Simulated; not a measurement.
# Charge state 0 of Al_B in BP (F-43m)

One charge state (0) of a substitutional impurity in BP (F-43m), run in a cell of 54 host atoms with 1 B taken out and 1 Al put in.

Program: an electronic-structure code. Level of theory: plane-wave PAW DFT, r2SCAN; relaxation and single points of a defect supercell. Results are calculated unless marked as measured.

## Step 1: The starting structure

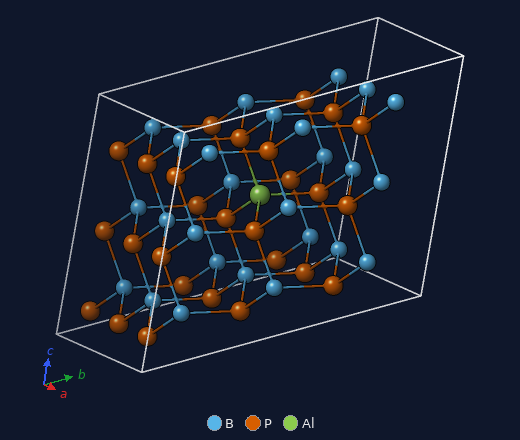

The starting structure, seen slightly off an axis (boron blue, phosphorus orange, aluminium green).

The cell holds 54 atoms: 26 B, 27 P and 1 Al. Cell: a = 9.623 Å, b = 9.623 Å, c = 9.623 Å, α = 60.0°, β = 60.0°, γ = 60.0°. It derives from BP (space group F-43m). Nearest the centre at fractional (0.667, 0.333, 0.667): Al47 at 0.00 Å, P22 at 1.96 Å, P40 at 1.96 Å, P24 at 1.96 Å, P28 at 1.96 Å, B41 at 3.21 Å, B35 at 3.21 Å, B29 at 3.21 Å.

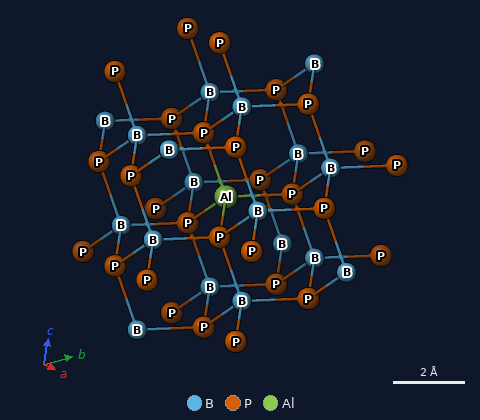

The atoms within 5 Å of the centre.

Known beforehand: the electronic dielectric constant, 9.31, and the static one, 9.42, computed on the host (DFPT, PBEsol, on the r2SCAN cell), and a cell off the functional's own equilibrium shifts the ionic part.

The cell's shortest repeat is 9.6 Å.

## Step 2: Geometry, r2SCAN

Each atom starts 0.05 Å or so off its site in a random direction: a symmetric start keeps its symmetry, and would miss off-centre moves and Jahn–Teller distortions. Forces are taken on a 2×2×2 shifted mesh.

The input, q0.relax/input.yaml:

```yaml
crystal:
  lattice:
    - [0.0, 6.80455623, 6.80455623]
    - [6.80455623, 0.0, 6.80455623]
    - [6.80455623, 6.80455623, 0.0]
  atoms:
    - { symbol: B, position: [0.0, 0.0, 0.0] }
    - { symbol: P, position: [0.25, 0.25, 0.25] }
    - { symbol: B, position: [0.0, 0.0, 0.33333333] }
    - { symbol: P, position: [0.25, 0.25, 0.58333333] }
    - { symbol: B, position: [0.0, 0.0, 0.66666667] }
    - { symbol: P, position: [0.25, 0.25, 0.91666667] }
    - { symbol: B, position: [0.0, 0.33333333, 0.0] }
    - { symbol: P, position: [0.25, 0.58333333, 0.25] }
    - { symbol: B, position: [0.0, 0.33333333, 0.33333333] }
    - { symbol: P, position: [0.25, 0.58333333, 0.58333333] }
    - { symbol: B, position: [0.0, 0.33333333, 0.66666667] }
    - { symbol: P, position: [0.25, 0.58333333, 0.91666667] }
    - { symbol: B, position: [0.0, 0.66666667, 0.0] }
    - { symbol: P, position: [0.25, 0.91666667, 0.25] }
    - { symbol: B, position: [0.0, 0.66666667, 0.33333333] }
    - { symbol: P, position: [0.25, 0.91666667, 0.58333333] }
    - { symbol: B, position: [0.0, 0.66666667, 0.66666667] }
    - { symbol: P, position: [0.25, 0.91666667, 0.91666667] }
    - { symbol: B, position: [0.33333333, 0.0, 0.0] }
    - { symbol: P, position: [0.58333333, 0.25, 0.25] }
    - { symbol: B, position: [0.33333333, 0.0, 0.33333333] }
    - { symbol: P, position: [0.58333333, 0.25, 0.58333333] }
    - { symbol: B, position: [0.33333333, 0.0, 0.66666667] }
    - { symbol: P, position: [0.58333333, 0.25, 0.91666667] }
    - { symbol: B, position: [0.33333333, 0.33333333, 0.0] }
    - { symbol: P, position: [0.58333333, 0.58333333, 0.25] }
    - { symbol: B, position: [0.33333333, 0.33333333, 0.33333333] }
    - { symbol: P, position: [0.58333333, 0.58333333, 0.58333333] }
    - { symbol: B, position: [0.33333333, 0.33333333, 0.66666667] }
    - { symbol: P, position: [0.58333333, 0.58333333, 0.91666667] }
    - { symbol: B, position: [0.33333333, 0.66666667, 0.0] }
    - { symbol: P, position: [0.58333333, 0.91666667, 0.25] }
    - { symbol: B, position: [0.33333333, 0.66666667, 0.33333333] }
    - { symbol: P, position: [0.58333333, 0.91666667, 0.58333333] }
    - { symbol: B, position: [0.33333333, 0.66666667, 0.66666667] }
    - { symbol: P, position: [0.58333333, 0.91666667, 0.91666667] }
    - { symbol: B, position: [0.66666667, 0.0, 0.0] }
    - { symbol: P, position: [0.91666667, 0.25, 0.25] }
    - { symbol: B, position: [0.66666667, 0.0, 0.33333333] }
    - { symbol: P, position: [0.91666667, 0.25, 0.58333333] }
    - { symbol: B, position: [0.66666667, 0.0, 0.66666667] }
    - { symbol: P, position: [0.91666667, 0.25, 0.91666667] }
    - { symbol: B, position: [0.66666667, 0.33333333, 0.0] }
    - { symbol: P, position: [0.91666667, 0.58333333, 0.25] }
    - { symbol: B, position: [0.66666667, 0.33333333, 0.33333333] }
    - { symbol: P, position: [0.91666667, 0.58333333, 0.58333333] }
    - { symbol: Al, position: [0.66666667, 0.33333333, 0.66666667] }
    - { symbol: P, position: [0.91666667, 0.58333333, 0.91666667] }
    - { symbol: B, position: [0.66666667, 0.66666667, 0.0] }
    - { symbol: P, position: [0.91666667, 0.91666667, 0.25] }
    - { symbol: B, position: [0.66666667, 0.66666667, 0.33333333] }
    - { symbol: P, position: [0.91666667, 0.91666667, 0.58333333] }
    - { symbol: B, position: [0.66666667, 0.66666667, 0.66666667] }
    - { symbol: P, position: [0.91666667, 0.91666667, 0.91666667] }
  host:
    repeats: [3, 3, 3]
    atoms:
      - { symbol: B, position: [0.0, 0.0, 0.0] }
      - { symbol: P, position: [0.75, 0.75, 0.75] }
basis:
  ecutwfc: 500
  xc_grid: 2
hamiltonian:
  xc: r2scan
  pseudopotentials: { kind: paw, paw: { folder: soft_1 } }
kpoints:
  mp_grid: { grid: [2, 2, 2], shift: [0.5, 0.5, 0.5] }
scf:
  occupations: { method: fixed }
  max_iter: 100
output:
  forces: true
  charged_corrections:
    epsilon: 9.31
    static_epsilon: 9.42
    defect_position: [0.666667, 0.333333, 0.666667]
relax:
  f_tol: 0.02
  max_steps: 80
  random_displacement: { amplitude: 0.05, seed: 568 }
checkpoint:
  write: "../q0.relax.run"
  compress: false
  write_wavefunctions: true
  write_every: 100000
```

Started as:

```sh
> dft run input.yaml --threads 4 --pin off --max-ram 7536MiB --backend cpu --events-out ev --progress --plain --runs-dir out
```

Numbers of over 12 decimals in the logs are rounded to 6 here.

Log:

```text
[... repeated set-up lines and file paths are left out, and long positions are rounded to six places ...]
Engine: dft, aarch64-unknown-linux-gnu
Pseudopotentials: kind: paw
Pseudopotential: B, paw, valence charge 3, recommended cutoff 500 eV (meta_gga), soft_1/B.paw
Pseudopotential: P, paw, valence charge 5, recommended cutoff 500 eV (meta_gga), soft_1/P.paw
Pseudopotential: Al, paw, valence charge 3, recommended cutoff 500 eV (meta_gga), soft_1/Al.paw
Functional definition: r2SCAN
  parameter k0 = 0.174
  parameter k1 = 0.065
  parameter a1 = 4.9479
  exchange = r2scan_x(k0 = k0, k1 = k1, a1 = a1)
  correlation = r2scan_c
Crystal: 54 atoms, lattice volume = 630.129 Å³
Basis set: ecut = 500 eV, 16049 PW (Γ), exchange–correlation on 144×144×144 points (8 copies of the dense FFT grid, shifted against one another)
Bands: 162, of which v1, the nominal top of the filled ones, is band 108 counted from 1 (107 counted from 0)
Symmetry: 1 space group operations
k-points: 4 of 8 (time reversal used)
Non-local potential: B, projectors of the file, l = 0: 2, l = 1: 2, l = 2: 1
Non-local potential: P, projectors of the file, l = 0: 2, l = 1: 2, l = 2: 1
Non-local potential: Al, projectors of the file, l = 0: 2, l = 1: 2, l = 2: 1
PAW form: soft (Blöchl's): semilocal exchange-correlation on the pseudo side does not see the compensation charge
PAW frozen core: B, regenerated for the run's functional (the file was generated under x = pbe(κ = 0.804, μ = 0.219515), c = pbe(β = 0.066725))
PAW frozen core: P, regenerated for the run's functional (the file was generated under x = pbe(κ = 0.804, μ = 0.219515), c = pbe(β = 0.066725))
PAW frozen core: Al, regenerated for the run's functional (the file was generated under x = pbe(κ = 0.804, μ = 0.219515), c = pbe(β = 0.066725))
PAW one-centre angular grid: B, 302 points (default); XC on 223 of its mesh's 2233 points in the sphere
PAW one-centre angular grid: P, 302 points (default); XC on 160 Gauss nodes
PAW one-centre angular grid: Al, 302 points (default); XC on 160 Gauss nodes
Initial density: superposition of atomic densities (chi_scale 0.1, normalization cell, long waves kept (reshape's long-wave potential 0.05 eV rms))
Initial wavefunctions: pseudopotential atomic-orbital guess
Functional: x = r2scan, c = r2scan; τ floored in thin density (d = 2e-4 eV/Å³)
SCF iter   1: F=—  HF=-25138.277337 eV  |F-HF|=—  |Δ(HF+E_count)|=         —  Δρ=8.64e-2  dr2=5.08e1  dr2_τ=5.64e0  ethr=3.10e-3  ⟨swp⟩=6.8  Hψ=2331  notcnv=0  defer=203
preconditioner: auto → Resta (q_TF=auto, 2.282 Å⁻¹)  ε∞=4.5  [insulator: Δε(μ)=2.133 eV  Ē_g=11.660 eV  n_scr=136 (ndim 8)  ℏωp=21.7 eV  f_vac=0.000  ε∞_Penn≈4.5]
SCF iter   2: F=—  HF=-25129.002568 eV  |F-HF|=—  |Δ(HF+E_count)|=    9.27e0  Δρ=4.35e-2  dr2=1.14e1  dr2_τ=2.39e-1  ethr=3.10e-3  ⟨swp⟩=3.0  Hψ=1155  notcnv=0  defer=205
SCF iter   3: F=—  HF=-25127.865018 eV  |F-HF|=—  |Δ(HF+E_count)|=    1.14e0  Δρ=8.24e-3  dr2=4.77e-1  dr2_τ=1.91e-2  ethr=3.10e-3  ⟨swp⟩=3.8  Hψ=932  notcnv=0  defer=204
SCF iter   4: F=—  HF=-25127.886587 eV  |F-HF|=—  |Δ(HF+E_count)|=   2.16e-2  Δρ=1.52e-3  dr2=1.06e-2  dr2_τ=7.35e-4  ethr=2.21e-4  ⟨swp⟩=3.2  Hψ=907  notcnv=0  defer=208
SCF iter   5: F=—  HF=-25127.891407 eV  |F-HF|=—  |Δ(HF+E_count)|=   4.82e-3  Δρ=2.88e-4  dr2=5.06e-4  dr2_τ=3.30e-5  ethr=4.91e-6  ⟨swp⟩=3.5  Hψ=955  notcnv=0  defer=208
SCF iter   6: F=—  HF=-25127.891380 eV  |F-HF|=—  |Δ(HF+E_count)|=   2.72e-5  Δρ=5.16e-5  dr2=2.09e-5  dr2_τ=1.32e-6  ethr=2.34e-7  ⟨swp⟩=2.8  Hψ=1224  notcnv=0  defer=208
SCF iter   7: F=-25127.891380 eV  HF=-25127.891381 eV  |F-HF|=3.58e-7  |Δ(HF+E_count)|=   6.91e-7  Δρ=9.28e-6  dr2=7.42e-7  dr2_τ=6.81e-8  ethr=4.63e-9  ⟨swp⟩=5.0  Hψ=2029  notcnv=0
SCF 1 converged in 7 iterations: F = -25127.891380 eV  dr2 = 7.42e-7
  greatest PAW one-centre occupation: 0.780 electrons in one spin orbital (limit 2), on the P atom at site 27 (counted from 0), in its partial waves of l = 0
relax step   1: F+E_penalty+E_count = -25127.89138029 eV  Δ(F+E_penalty+E_count) = +0.000e0 eV  max|allowed force component| = 4.561e0 eV/Å  Δτ_max = 0.0000 Å  (7 SCF iters, dr2 threshold 1.00e-5 eV, accepted)
[... the SCF cycles and remarks between the steps are left out from here to the last step ...]
relax step   2: F+E_penalty+E_count = -25131.64845875 eV  Δ(F+E_penalty+E_count) = -3.757e0 eV  max|allowed force component| = 1.206e0 eV/Å  Δτ_max = 0.1960 Å  (5 SCF iters, dr2 threshold 1.00e-4 eV, accepted)
relax step   3: F+E_penalty+E_count = -25132.12439813 eV  Δ(F+E_penalty+E_count) = -4.759e-1 eV  max|allowed force component| = 8.359e-2 eV/Å  Δτ_max = 0.0412 Å  (5 SCF iters, dr2 threshold 9.09e-5 eV, accepted)
relax step   4: F+E_penalty+E_count = -25132.12641846 eV  Δ(F+E_penalty+E_count) = -2.020e-3 eV  max|allowed force component| = 1.548e-2 eV/Å  Δτ_max = 0.0055 Å  (4 SCF iters, dr2 threshold 4.37e-7 eV, accepted)
iter 1 solved again at ethr=8.46e-11 eV; its pass at ethr=3.10e-3 eV (dr2=1.83e-7 eV) is discarded
SCF iter   1: F=—  HF=-25132.126418 eV  |F-HF|=—  |Δ(HF+E_count)|=         —  Δρ=6.23e-6  dr2=1.83e-7  dr2_τ=1.01e-8  ethr=8.46e-11  ⟨swp⟩=1.0  Hψ=1528  notcnv=0  defer=198
SCF iter   2: F=-25132.126418 eV  HF=-25132.126418 eV  |F-HF|=3.61e-8  |Δ(HF+E_count)|=   5.25e-8  Δρ=3.77e-6  dr2=5.93e-8  dr2_τ=8.30e-10  ethr=4.63e-11  ⟨swp⟩=3.0  Hψ=1859  notcnv=0
SCF 5 converged in 2 iterations: F = -25132.126418 eV  dr2 = 5.93e-8
relax step   5: F+E_penalty+E_count = -25132.12641849 eV  Δ(F+E_penalty+E_count) = -2.993e-8 eV  max|allowed force component| = 1.549e-2 eV/Å  Δτ_max = 0.0000 Å  (2 SCF iters, accepted)
NSCF: frozen V_eff on 4 k-points
the band table was solved once a step of the walk had ended and its energy, with any forces and stress, was formed, with the checks that follow a solve (3954 applications of the Hamiltonian). They found nothing against the state; [...]
iter 1 solved again at ethr=2.74e-11 eV; its pass at ethr=3.10e-3 eV (dr2=5.93e-8 eV) is discarded
SCF iter   1: F=—  HF=-25132.126418 eV  |F-HF|=—  |Δ(HF+E_count)|=         —  Δρ=3.77e-6  dr2=5.92e-8  dr2_τ=8.31e-10  ethr=2.74e-11  ⟨swp⟩=1.0  Hψ=1812  notcnv=0
SCF iter   2: F=-25132.126418 eV  HF=-25132.126418 eV  |F-HF|=1.60e-8  |Δ(HF+E_count)|=   2.55e-8  Δρ=2.34e-6  dr2=2.27e-8  dr2_τ=2.89e-10  ethr=2.74e-11  ⟨swp⟩=3.0  Hψ=1417  notcnv=0
SCF 6 converged in 2 iterations: F = -25132.126418 eV  dr2 = 2.27e-8
NSCF: frozen V_eff on 4 k-points
the band table was solved once a step of the walk had ended and its energy, with any forces and stress, was formed, with the checks that follow a solve (2457 applications of the Hamiltonian). They found nothing against the state; [...]
SCF converged after 2 iterations
Free energy (F): -25132.126418 eV
Harris-Foulkes:  -25132.126418 eV  (|F-HF|=1.60e-8)
Internal energy: -25132.126418 eV  (E = F + TS)
E sigma→0 (E₀):  -25132.126418 eV
Fermi energy:    9.252410 eV
--- Per-component energies (eV) ---
  E_band       = 539.022794
  E_kinetic    = 3258.726715
  E_local      = -1648.657816  (includes V_loc(G=0)·N_el)
  E_nonlocal   = 1056.720829
  E_hartree    = 481.665998
  E_xc         = -2753.285327
  E_vxc        = -2945.359224  (∫ρ·V_xc dr)
  E_paw        = -17829.519240  (= ΣΔE_a)
  E_vpaw       = -278.842399  (= ΣTr[D̂ρ^β])
  E_aug_tail   = 0.000009  (compensation charges beyond the density's cutoff)
  E_vtau       = 133.102689  (kinetic-family band-sum trace: ∫τ·v_τ [+ j·A + Jᵃ·Aᵃ] dr)
  E_ewald      = -7694.785238
  E_core_change = -2.992347  (= ΣΔE_core)
  E_smearing   = -0.000000  (= −TS)
  E_closure    = 0.000000  (closes the sum)
  Σ components = -25132.126418   (vs F -25132.126418, Δ=0.00e0)
--- Forces (eV/Å), atoms counted from 1 ---
  atom   1  B     -0.00101967     0.00114697    -0.00042572
  atom   2  P     -0.00327409    -0.00350836     0.00206296
  [... 19 atoms left out ...]
  atom  22  P     -0.00911062    -0.01545633    -0.01083664
  [... 1 atom left out ...]
  atom  24  P     -0.00211745    -0.00499932    -0.00080572
  atom  25  B      0.00520466    -0.00126771    -0.00560864
  [... 2 atoms left out ...]
  atom  28  P     -0.00573508    -0.00070913     0.00041484
  atom  29  B      0.00073152     0.00512333    -0.00098358
  [... 5 atoms left out ...]
  atom  35  B      0.00175177     0.00246798    -0.00421348
  [... 4 atoms left out ...]
  atom  40  P     -0.00413337    -0.00762213    -0.00076427
  atom  41  B     -0.00175514    -0.00394692     0.00095164
  [... 3 atoms left out ...]
  atom  45  B      0.00327287     0.00351732    -0.00356338
  [... 1 atom left out ...]
  atom  47  Al     0.01291770     0.01446284     0.01449197
  [... 7 atoms left out ...]
  max |Σ_I F_I| component: 3.11e-3 eV/Å
--- Band table (eV) ---
  k-point 0: bands = ["-6.8619", "-5.8391", "-5.2180", "-5.2176", [... 154 left out ...] "15.3700", "15.8042", "15.8047", "15.8458"]
  k-point 1: bands = ["-6.5196", "-6.1723", "-5.8222", "-5.5327", [... 154 left out ...] "15.6097", "15.8221", "15.8369", "15.8926"]
  [... further k-points left out ...]
--- Relaxed structure (5 steps of the walk, 5 accepted, 0 SCFs on fresh bases) ---
  F+E_penalty+E_count = -25132.12641849 eV   max|allowed force component| = 1.549e-2 eV/Å
  atoms:
    - { symbol: B, position: [-0.000704, -0.000130, 0.000663] }
    - { symbol: P, position: [0.248279, 0.250802, 0.249674] }
    [... 19 atoms left out ...]
    - { symbol: P, position: [0.573155, 0.240663, 0.574503] }
    [... 1 atom left out ...]
    - { symbol: P, position: [0.573181, 0.240696, 0.945025] }
    - { symbol: B, position: [0.328515, 0.333282, 0.004641] }
    [... 2 atoms left out ...]
    - { symbol: P, position: [0.573103, 0.611205, 0.574578] }
    - { symbol: B, position: [0.328533, 0.333253, 0.667036] }
    [... 5 atoms left out ...]
    - { symbol: B, position: [0.328429, 0.670879, 0.667100] }
    [... 4 atoms left out ...]
    - { symbol: P, position: [0.943648, 0.240707, 0.574565] }
    - { symbol: B, position: [0.665668, -0.003931, 0.667083] }
    [... 3 atoms left out ...]
    - { symbol: B, position: [0.665683, 0.333237, 0.329878] }
    [... 1 atom left out ...]
    - { symbol: Al, position: [0.665738, 0.333305, 0.667127] }
    [... 7 atoms left out ...]
```

The job ended after 1.7 min (4 threads of Arm Neoverse V2, shared host; peak memory 3 GiB).

Relaxation path:

```
step  energy less that of the first step (eV)  largest force component (eV/Å)
   1                                   0.0000                          4.5606
   2                                  -3.7571                          1.2059
   3                                  -4.2330                          0.0836
   4                                  -4.2350                          0.0155
   5                                  -4.2350                          0.0155
```

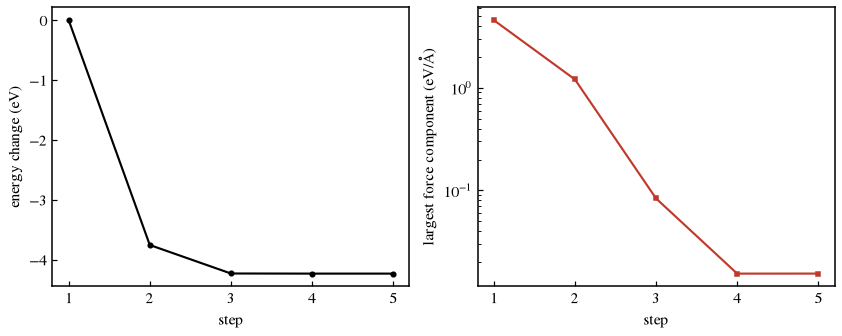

Energy and largest force along the relaxation.

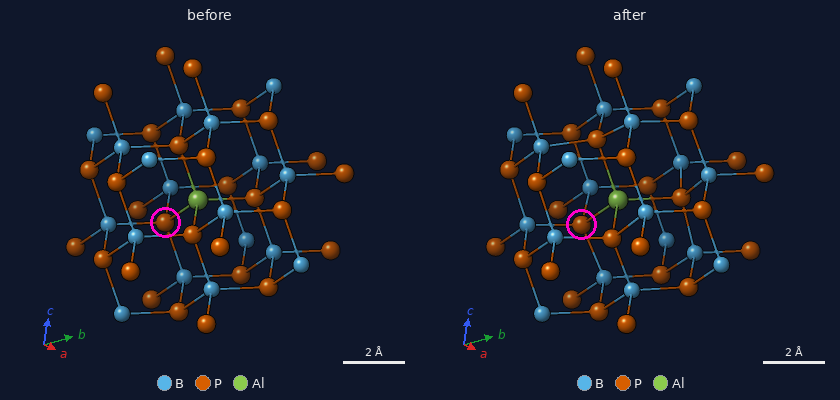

Before and after: the atoms that start within 5 Å of the centre. P22, which moves most, is ringed if it is among them.

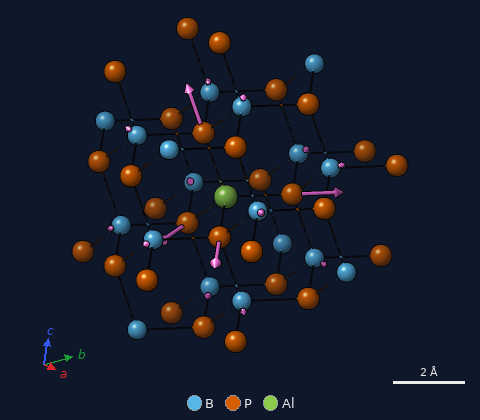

Displacements in the relaxation from the typed sites near the centre, exaggerated, the mean shift taken out; the longest in the cell stands for 0.22 Å.

The atoms that moved most (Å, from the sites as typed, ahead of the random displacement, the mean shift of all atoms taken out):

```
atom      dx      dy      dz  length
 P22  -0.127  -0.127  -0.127   0.220
 P40  -0.126   0.127   0.126   0.219
 P28   0.127  -0.126   0.126   0.219
 P24   0.126   0.127  -0.126   0.219
 B35   0.028  -0.028   0.001   0.040
 B11  -0.001   0.028   0.028   0.040
  B9  -0.027   0.001   0.028   0.039
  B5  -0.028   0.028   0.001   0.039
```

The largest force component ends at 0.0155 eV/Å, within the tolerance of 0.02 eV/Å. The energy fell by 4.24 eV, counted from the randomly displaced start.

Neighbours of Al47 at the end:

```
atom  distance (Å)
 P22         2.183
 P24         2.184
 P28         2.184
 P40         2.184
 B29         3.246
 B41         3.246
 B45         3.246
 B25         3.247
 B51         3.247
 B37         3.247
  B5         3.247
  B9         3.247
 B35         3.247
 B43         3.248
 B53         3.248
 B11         3.248
```

(Part 1 of 2 ends here.)

[Logs are printed without paths, hosts, clocks, repeated set-up lines and the standing remarks that a program may print on its own settings, such as how far it seeks lower states.]

[Hosts, paths, dates, database ids (printed as entryN), source tags and the programs' standing remarks are cut or masked in the printed files.]

[A defect's name tells the site on which it was built; relaxed atoms can leave that site.]

[For some hosts the program warned that the k-mesh of the response run may be too coarse for force constants and the static dielectric constant; such warnings are not shown here.]
